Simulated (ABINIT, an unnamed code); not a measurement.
# Quasiparticle gap of GaP (P6_3mc) in ABINIT, part 2 of 3

Wanted: ground state, empty states, screening and self-energy for GaP (P6_3mc).

ABINIT 10.8.3; LDA and many-body steps on it, plane waves. Known limits of the many-body steps: not at the basis limit; no spin-orbit coupling; coarse k mesh.

So far. Step 2 (Ground state): The gap is direct, at Γ.

### 3. Bands along the symmetry lines

Level of this step: DFT, LDA, plane waves, norm-conserving pseudopotentials (ABINIT).

The cheap functional maps the bands first; the places of the edges decide which points the dearer methods must see.

Input file run.abi:

```
acell 3*1.0 Angstrom
rprim 
  3.841718884622 -0.000000000005 0.000000000000
  -1.920859442307 3.327026148284 0.000000000000
  0.000000000000 0.000000000000 6.332932730000
ntypat 2
znucl 31 15
natom 4
typat 1 1 2 2
xred 
  0.666666666667 0.333333333333 0.500054490000
  0.333333333333 0.666666666667 0.000054490000
  0.666666666667 0.333333333333 0.873945510000
  0.333333333333 0.666666666667 0.373945510000
pp_dirpath "pseudos"
pseudos "Ga.upf, P.upf"
ecut 45
iscf -2
irdden 1
kptopt 0
nkpt 75
kpt 
  0.00000000 0.00000000 0.00000000
  0.06250000 0.00000000 0.00000000
  0.12500000 0.00000000 0.00000000
  0.18750000 0.00000000 0.00000000
  0.25000000 0.00000000 0.00000000
  0.31250000 0.00000000 0.00000000
  0.37500000 0.00000000 0.00000000
  0.43750000 0.00000000 0.00000000
  0.50000000 0.00000000 0.00000000
  0.47916667 0.04166667 0.00000000
  0.45833333 0.08333333 0.00000000
  0.43750000 0.12500000 0.00000000
  0.41666666 0.16666666 0.00000000
  0.39583333 0.20833333 0.00000000
  0.37500000 0.25000000 0.00000000
  0.35416666 0.29166666 0.00000000
  0.33333333 0.33333333 0.00000000
  0.29166666 0.29166666 0.00000000
  0.25000000 0.25000000 0.00000000
  0.20833333 0.20833333 0.00000000
  0.16666666 0.16666666 0.00000000
  0.12500000 0.12500000 0.00000000
  0.08333333 0.08333333 0.00000000
  0.04166667 0.04166667 0.00000000
  0.00000000 0.00000000 0.00000000
  0.00000000 0.00000000 0.06250000
  0.00000000 0.00000000 0.12500000
  0.00000000 0.00000000 0.18750000
  0.00000000 0.00000000 0.25000000
  0.00000000 0.00000000 0.31250000
  0.00000000 0.00000000 0.37500000
  0.00000000 0.00000000 0.43750000
  0.00000000 0.00000000 0.50000000
  0.06250000 0.00000000 0.50000000
  0.12500000 0.00000000 0.50000000
  0.18750000 0.00000000 0.50000000
  0.25000000 0.00000000 0.50000000
  0.31250000 0.00000000 0.50000000
  0.37500000 0.00000000 0.50000000
  0.43750000 0.00000000 0.50000000
  0.50000000 0.00000000 0.50000000
  0.47916667 0.04166667 0.50000000
  0.45833333 0.08333333 0.50000000
  0.43750000 0.12500000 0.50000000
  0.41666666 0.16666666 0.50000000
  0.39583333 0.20833333 0.50000000
  0.37500000 0.25000000 0.50000000
  0.35416666 0.29166666 0.50000000
  0.33333333 0.33333333 0.50000000
  0.29166666 0.29166666 0.50000000
  0.25000000 0.25000000 0.50000000
  0.20833333 0.20833333 0.50000000
  0.16666666 0.16666666 0.50000000
  0.12500000 0.12500000 0.50000000
  0.08333333 0.08333333 0.50000000
  0.04166667 0.04166667 0.50000000
  0.00000000 0.00000000 0.50000000
  0.50000000 0.00000000 0.50000000
  0.50000000 0.00000000 0.43750000
  0.50000000 0.00000000 0.37500000
  0.50000000 0.00000000 0.31250000
  0.50000000 0.00000000 0.25000000
  0.50000000 0.00000000 0.18750000
  0.50000000 0.00000000 0.12500000
  0.50000000 0.00000000 0.06250000
  0.50000000 0.00000000 0.00000000
  0.33333333 0.33333333 0.50000000
  0.33333333 0.33333333 0.43750000
  0.33333333 0.33333333 0.37500000
  0.33333333 0.33333333 0.31250000
  0.33333333 0.33333333 0.25000000
  0.33333333 0.33333333 0.18750000
  0.33333333 0.33333333 0.12500000
  0.33333333 0.33333333 0.06250000
  0.33333333 0.33333333 0.00000000
istwfk *1
nband 33
nbdbuf 2
tolwfr 1e-08
nstep 40
prtwf 0
prtvol 0
indata_prefix "in"
outdata_prefix "out"
tmpdata_prefix "tmp"
```

Launch:

```bash
OMP_NUM_THREADS=1 mpirun -n 8 abinit run.abi > log
```

Numbers of over 12 decimals in the logs are rounded to 6 here.

Output:

```text
.Version 10.8.3 of ABINIT. v10.8.2 released Aug 2026.

 Symmetries : space group P6_3 m c (#186); Bravais hP (primitive hexag.)
[... echo of the input left out ...]
== DATASET  1 ==================================================================
-   mpi_nproc: 8, omp_nthreads: 1 (-1 if OMP is not activated)

--- !DatasetInfo
iteration_state: {dtset: 1, }
dimensions: {natom: 4, nkpt: 75, mband: 33, nsppol: 1, nspinor: 1, nspden: 1, mpw: 7911, }
cutoff_energies: {ecut:  45.0, pawecutdg:  -1.0, }
electrons: {nelect:   5.20000000E+01, charge:   0.00000000E+00, occopt:   1.00000000E+00, tsmear:   1.00000000E-02, }

 Real(R)+Recip(G) space primitive vectors, cartesian coordinates (Bohr,Bohr^-1):
 R(1)=  7.2597965  0.0000000  0.0000000  G(1)=  0.1377449  0.0795271  0.0000000
 R(2)= -3.6298983  6.2871682  0.0000000  G(2)=  0.0000000  0.1590541  0.0000000
 R(3)=  0.0000000  0.0000000 11.9675084  G(3)=  0.0000000  0.0000000  0.0835596
 Unit cell volume ucvol=  5.4623972E+02 bohr^3
 Angles (23,13,12)=  9.00000000E+01  9.00000000E+01  1.20000000E+02 degrees

 getcut: wavevector=  0.0000  0.0000  0.0000  ngfft=  45  45  75
         ecut(hartree)=     45.000   => boxcut(ratio)=   2.00704

--- Pseudopotential description ------------------------------------------------
- Ga Generated using ONCVPSP code by D. R. Hamann
- 31.00000  21.00000  180309                  znucl, zion, pspdat
12 -1012 2 -1 1858                            pspcod,pspxc,lmax,lloc,mmax
     nproj     2     2     2
  pspatm : epsatm=   21.89818218
         --- l  ekb(1:nproj) -->
             0    4.942386   -1.222782
             1   -5.724586   -1.365263
             2  -10.663097   -3.851155
 pspatm: atomic psp has been read  and splines computed

- P Generated using ONCVPSP code by D. R. Hamann
- 15.00000   5.00000  180309                  znucl, zion, pspdat
12 -1012 2 -1 1298                            pspcod,pspxc,lmax,lloc,mmax
     nproj     2     2     2
  pspatm : epsatm=    7.03163270
         --- l  ekb(1:nproj) -->
[...]
pspatm: atomic psp has been read  and splines computed

--------------------------------------------------------------------------------

================================================================================
 prteigrs : about to open file out_EIG
 Non-SCF case, kpt    1 (  0.00000  0.00000  0.00000), residuals and eigenvalues=
  3.25E-09  5.51E-09  3.92E-09  5.07E-09  2.17E-09  4.45E-09  1.58E-09  3.31E-09
  6.84E-09  8.01E-09  7.22E-09  9.75E-09  3.01E-09  8.00E-09  9.32E-09  8.19E-09
  3.76E-09  3.63E-09  9.34E-09  4.97E-09  6.63E-09  3.12E-09  9.27E-09  3.77E-09
[...]
2.29E-07
 -5.0602E+00 -5.0602E+00 -3.2649E+00 -3.2649E+00 -3.2648E+00 -3.2648E+00
 -3.2648E+00 -3.2648E+00 -3.5645E-01 -3.5352E-01 -3.5338E-01 -3.5338E-01
 -3.5287E-01 -3.5287E-01 -3.5042E-01 -3.5042E-01 -3.4976E-01 -3.4976E-01
[...]
1.12E-06
[...]
Non-SCF case, kpt   74 (  0.33333  0.33333  0.06250), residuals and eigenvalues=
[...]
Non-SCF case, kpt   75 (  0.33333  0.33333  0.00000), residuals and eigenvalues=
[...]
-1.7363E-01 -1.7363E-01 -3.8493E-02 -3.8493E-02  1.5784E-02  7.3988E-02
  7.3988E-02  8.3311E-02  2.6618E-01  3.6928E-01  3.6928E-01  4.3537E-01
[...]
--- !ResultsGS
iteration_state: {dtset: 1, }
comment   : Summary of ground state results
lattice_vectors:
- [  7.2597965,  -0.0000000,   0.0000000, ]
- [ -3.6298983,   6.2871682,   0.0000000, ]
- [  0.0000000,   0.0000000,  11.9675084, ]
lattice_lengths: [   7.25980,    7.25980,   11.96751, ]
lattice_angles: [ 90.000,  90.000, 120.000, ] # degrees, (23, 13, 12)
lattice_volume:   5.4623972E+02
convergence: {deltae:  0.000E+00, res2:  0.000E+00, residm:  9.998E-09, diffor:  0.000E+00, }
etotal    :  -5.09847610E+02
entropy   :   0.00000000E+00
fermie    :   1.90282554E-01
cartesian_stress_tensor: null
pressure_GPa: null
xred      :
- [  6.6667E-01,   3.3333E-01,   5.0005E-01, Ga]
- [  3.3333E-01,   6.6667E-01,   5.4490E-05, Ga]
- [  6.6667E-01,   3.3333E-01,   8.7395E-01,  P]
- [  3.3333E-01,   6.6667E-01,   3.7395E-01,  P]
cartesian_forces: null
force_length_stats: {min: null, max: null, mean: null, }

 Integrated electronic density in atomic spheres:
 ------------------------------------------------
 Atom  Sphere_radius  Integrated_density
[...]
================================================================================

 ----iterations are completed or convergence reached----

 Mean square residual over all n,k,spin=   52.131E-10; max=  99.977E-10
 reduced coordinates (array xred) for    4 atoms
[...]
0.666666666667      0.333333333333      0.873945510000
       0.333333333333      0.666666666667      0.373945510000

 cartesian coordinates (angstrom) at end:
    1      1.920859     1.109009     3.166811
    2      2.67e-12     2.218017     0.000345082
    3      1.920859     1.109009     5.534638
    4      2.67e-12     2.218017     2.368172
 length scales=  1.889726125908  1.889726125908  1.889726125908 bohr
              =  1.000000000000  1.000000000000  1.000000000000 angstroms
 prteigrs : about to open file out_EIG
 Eigenvalues (hartree) for nkpt=  75  k points:
 kpt#   1, nband= 33, wtk=  1.00000, kpt=  0.0000  0.0000  0.0000 (reduced coord)
[...]
kpt#   2, nband= 33, wtk=  1.00000, kpt=  0.0625  0.0000  0.0000 (reduced coord)
[...]
kpt#   3, nband= 33, wtk=  1.00000, kpt=  0.1250  0.0000  0.0000 (reduced coord)
[...]
kpt#  74, nband= 33, wtk=  1.00000, kpt=  0.3333  0.3333  0.0625 (reduced coord)
[...]
0.46604
 kpt#  75, nband= 33, wtk=  1.00000, kpt=  0.3333  0.3333  0.0000 (reduced coord)
[...]
-0.35041   -0.34979   -0.17363   -0.17363   -0.03849   -0.03849    0.01578    0.07399
   0.07399    0.08331    0.26618    0.36928    0.36928    0.43537    0.44014    0.44014
   0.45378

== END DATASET(S) ==============================================================
================================================================================

 -outvars: echo values of variables after computation  --------
            nband          33
             nkpt          75
          spgroup         186
 [... the other variables as echoed above ...]

 Calculation completed.
```

Numbers from this step:

```yaml
gap: 1.189 eV
k_of_the_valence_top: 0, 0, 0
k_of_the_conduction_bottom: 0, 0, 0
least_direct_gap: 1.189 eV
```

The gap is 1.189 eV, as in the run before at this level.

The electronic bands at the labelled points (eV, zero at the top of the highest filled band):

| point | band 23 | band 24 | band 25 | band 26 | band 27 | band 28 | band 29 | band 30 |
| --- | --- | --- | --- | --- | --- | --- | --- | --- |
| Γ | -1.26 | -0.19 | 0.00 | 0.00 | 1.19 | 1.61 | 3.55 | 3.55 |
| M | -4.25 | -2.78 | -2.52 | -1.22 | 1.37 | 2.72 | 3.68 | 4.55 |
| K | -4.75 | -3.16 | -3.16 | -2.91 | 2.07 | 4.87 | 4.87 | 6.67 |
| Γ | -1.26 | -0.19 | 0.00 | 0.00 | 1.19 | 1.61 | 3.55 | 3.55 |
| A | -0.71 | -0.71 | -0.71 | -0.71 | 1.96 | 1.96 | 4.33 | 4.33 |
| L | -2.21 | -2.21 | -2.13 | -2.13 | 1.52 | 1.52 | 2.92 | 2.92 |
| H | -4.02 | -4.02 | -1.76 | -1.76 | 2.34 | 2.34 | 4.67 | 4.67 |
| A | -0.71 | -0.71 | -0.71 | -0.71 | 1.96 | 1.96 | 4.33 | 4.33 |
| jump to L | -2.21 | -2.21 | -2.13 | -2.13 | 1.52 | 1.52 | 2.92 | 2.92 |
| M | -4.25 | -2.78 | -2.52 | -1.22 | 1.37 | 2.72 | 3.68 | 4.55 |
| jump to H | -4.02 | -4.02 | -1.76 | -1.76 | 2.34 | 2.34 | 4.67 | 4.67 |
| K | -4.75 | -3.16 | -3.16 | -2.91 | 2.07 | 4.87 | 4.87 | 6.67 |

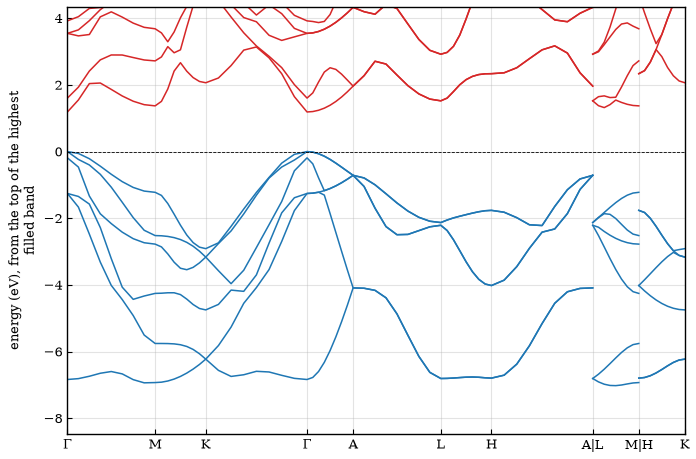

Electronic bands along the path; lines of filled and empty bands in two colours.

### 4. Empty states on the mesh, 3×3×2 mesh, 599 bands

The sums over transitions need many empty states on a uniform mesh; this step solves for them.

Input file run.abi:

```
acell 3*1.0 Angstrom
rprim 
  3.841718884622 -0.000000000005 0.000000000000
  -1.920859442307 3.327026148284 0.000000000000
  0.000000000000 0.000000000000 6.332932730000
ntypat 2
znucl 31 15
natom 4
typat 1 1 2 2
xred 
  0.666666666667 0.333333333333 0.500054490000
  0.333333333333 0.666666666667 0.000054490000
  0.666666666667 0.333333333333 0.873945510000
  0.333333333333 0.666666666667 0.373945510000
pp_dirpath "pseudos"
pseudos "Ga.upf, P.upf"
ecut 45
ngkpt 3 3 2
nshiftk 1
shiftk 0 0 0
kptopt 1
chksymbreak 0
iscf -2
irdden 1
istwfk *1
nband 599
nbdbuf 54
tolwfr 1e-09
nstep 60
prtvol 0
indata_prefix "in"
outdata_prefix "out"
tmpdata_prefix "tmp"
```

Launch:

```bash
OMP_NUM_THREADS=1 mpirun -n 6 abinit run.abi > log
```

Output:

```text
.Version 10.8.3 of ABINIT. v10.8.2 released Aug 2026.

 Symmetries : space group P6_3 m c (#186); Bravais hP (primitive hexag.)
[... echo of the input left out ...]
== DATASET  1 ==================================================================
-   mpi_nproc: 6, omp_nthreads: 1 (-1 if OMP is not activated)

--- !DatasetInfo
iteration_state: {dtset: 1, }
dimensions: {natom: 4, nkpt: 6, mband: 599, nsppol: 1, nspinor: 1, nspden: 1, mpw: 7893, }
cutoff_energies: {ecut:  45.0, pawecutdg:  -1.0, }
electrons: {nelect:   5.20000000E+01, charge:   0.00000000E+00, occopt:   1.00000000E+00, tsmear:   1.00000000E-02, }

 Real(R)+Recip(G) space primitive vectors, cartesian coordinates (Bohr,Bohr^-1):
 R(1)=  7.2597965  0.0000000  0.0000000  G(1)=  0.1377449  0.0795271  0.0000000
 R(2)= -3.6298983  6.2871682  0.0000000  G(2)=  0.0000000  0.1590541  0.0000000
 R(3)=  0.0000000  0.0000000 11.9675084  G(3)=  0.0000000  0.0000000  0.0835596
 Unit cell volume ucvol=  5.4623972E+02 bohr^3
 Angles (23,13,12)=  9.00000000E+01  9.00000000E+01  1.20000000E+02 degrees

 getcut: wavevector=  0.0000  0.0000  0.0000  ngfft=  45  45  75
         ecut(hartree)=     45.000   => boxcut(ratio)=   2.00704

--- Pseudopotential description ------------------------------------------------
- Ga Generated using ONCVPSP code by D. R. Hamann
- 31.00000  21.00000  180309                  znucl, zion, pspdat
12 -1012 2 -1 1858                            pspcod,pspxc,lmax,lloc,mmax
     nproj     2     2     2
  pspatm : epsatm=   21.89818218
         --- l  ekb(1:nproj) -->
             0    4.942386   -1.222782
             1   -5.724586   -1.365263
             2  -10.663097   -3.851155
 pspatm: atomic psp has been read  and splines computed

- P Generated using ONCVPSP code by D. R. Hamann
- 15.00000   5.00000  180309                  znucl, zion, pspdat
12 -1012 2 -1 1298                            pspcod,pspxc,lmax,lloc,mmax
     nproj     2     2     2
  pspatm : epsatm=    7.03163270
         --- l  ekb(1:nproj) -->
[...]
pspatm: atomic psp has been read  and splines computed

--------------------------------------------------------------------------------

================================================================================
 prteigrs : about to open file out_EIG
 Non-SCF case, kpt    1 (  0.00000  0.00000  0.00000), residuals and eigenvalues=
  3.07E-11  2.90E-11  6.48E-11  5.50E-11  6.58E-11  7.32E-11  4.58E-11  7.31E-11
  4.55E-10  2.34E-10  2.14E-10  3.49E-10  3.07E-10  2.24E-10  2.60E-10  2.50E-10
  2.99E-10  3.14E-10  1.80E-10  9.64E-10  8.20E-11  7.83E-11  1.48E-10  1.48E-10
[...]
1.60E-03  2.16E-03  2.35E-03  1.26E-03  2.03E-03  3.18E-03  4.08E-03
 -5.0602E+00 -5.0602E+00 -3.2649E+00 -3.2649E+00 -3.2648E+00 -3.2648E+00
 -3.2648E+00 -3.2648E+00 -3.5645E-01 -3.5352E-01 -3.5338E-01 -3.5338E-01
 -3.5287E-01 -3.5287E-01 -3.5042E-01 -3.5042E-01 -3.4976E-01 -3.4976E-01
[...]
7.4980E+00  7.4986E+00  7.5016E+00  7.5018E+00  7.5396E+00  7.5406E+00
  7.5540E+00  7.5592E+00  7.5613E+00  7.5653E+00  7.5667E+00  7.5699E+00
  7.5765E+00  7.5886E+00  7.5911E+00  7.6009E+00  7.6084E+00
 prteigrs : prtvol=0 or 1, do not print more k-points.

--- !ResultsGS
iteration_state: {dtset: 1, }
comment   : Summary of ground state results
lattice_vectors:
- [  7.2597965,  -0.0000000,   0.0000000, ]
- [ -3.6298983,   6.2871682,   0.0000000, ]
- [  0.0000000,   0.0000000,  11.9675084, ]
lattice_lengths: [   7.25980,    7.25980,   11.96751, ]
lattice_angles: [ 90.000,  90.000, 120.000, ] # degrees, (23, 13, 12)
lattice_volume:   5.4623972E+02
convergence: {deltae:  0.000E+00, res2:  0.000E+00, residm:  9.959E-10, diffor:  0.000E+00, }
etotal    :  -5.09847610E+02
entropy   :   0.00000000E+00
fermie    :   1.90282554E-01
cartesian_stress_tensor: null
pressure_GPa: null
xred      :
- [  6.6667E-01,   3.3333E-01,   5.0005E-01, Ga]
- [  3.3333E-01,   6.6667E-01,   5.4490E-05, Ga]
- [  6.6667E-01,   3.3333E-01,   8.7395E-01,  P]
- [  3.3333E-01,   6.6667E-01,   3.7395E-01,  P]
cartesian_forces: null
force_length_stats: {min: null, max: null, mean: null, }

 Integrated electronic density in atomic spheres:
 ------------------------------------------------
 Atom  Sphere_radius  Integrated_density
[...]
================================================================================

 ----iterations are completed or convergence reached----

 Mean square residual over all n,k,spin=   30.409E-11; max=  99.594E-11
 reduced coordinates (array xred) for    4 atoms
[...]
0.666666666667      0.333333333333      0.873945510000
       0.333333333333      0.666666666667      0.373945510000

 cartesian coordinates (angstrom) at end:
    1      1.920859     1.109009     3.166811
    2      2.67e-12     2.218017     0.000345082
    3      1.920859     1.109009     5.534638
    4      2.67e-12     2.218017     2.368172
 length scales=  1.889726125908  1.889726125908  1.889726125908 bohr
              =  1.000000000000  1.000000000000  1.000000000000 angstroms
 prteigrs : about to open file out_EIG
 Eigenvalues (hartree) for nkpt=   6  k points:
 kpt#   1, nband=599, wtk=  0.05556, kpt=  0.0000  0.0000  0.0000 (reduced coord)
[...]
7.41345    7.47438    7.47458    7.47932    7.47961    7.49501    7.49804    7.49862
   7.50161    7.50181    7.53958    7.54064    7.55404    7.55918    7.56133    7.56534
   7.56665    7.56989    7.57646    7.58856    7.59107    7.60091    7.60842
 prteigrs : prtvol=0 or 1, do not print more k-points.

== END DATASET(S) ==============================================================
================================================================================

 -outvars: echo values of variables after computation  --------
            nband         599
             nkpt           6
          spgroup         186
 [... the other variables as echoed above ...]

 Calculation completed.
```

Numbers from this step:

```
gap                                                           : 1.189 eV
k of the valence top                                          : 0, 0, 0
k of the conduction bottom                                    : 0, 0, 0
least direct gap                                              : 1.189 eV
k points computed                                             : 6
lowest point of the top converged band, above the valence top : 182.9732 eV
```

On this mesh the gap is 1.189 eV.

(Continued in part 3 of 3.)

[Paths, hosts, dates, memory and timing lines, banners, echoed tables and standing remarks are left out of the program output.]

[Logs are printed without paths, hosts, clocks, repeated set-up lines and the standing remarks that a program may print on its own settings, such as how far it seeks lower states.]

[Runs of the session that timed out or met a known fault of the program may be left out.]

[Hosts, paths, dates, database ids (printed as entryN), source tags and the programs' standing remarks are cut or masked in the printed files.]

[G0W0 gaps are taken among the corrected bands and points alone; a level outside them can change the order at an edge.]

[Where the unnamed code stands beside ABINIT at settings called matched, ABINIT's density can come from a denser mesh and the files from another edition; pairs whose starting gaps differed by over 0.03 eV were left out, so agreement reads better than it is.]
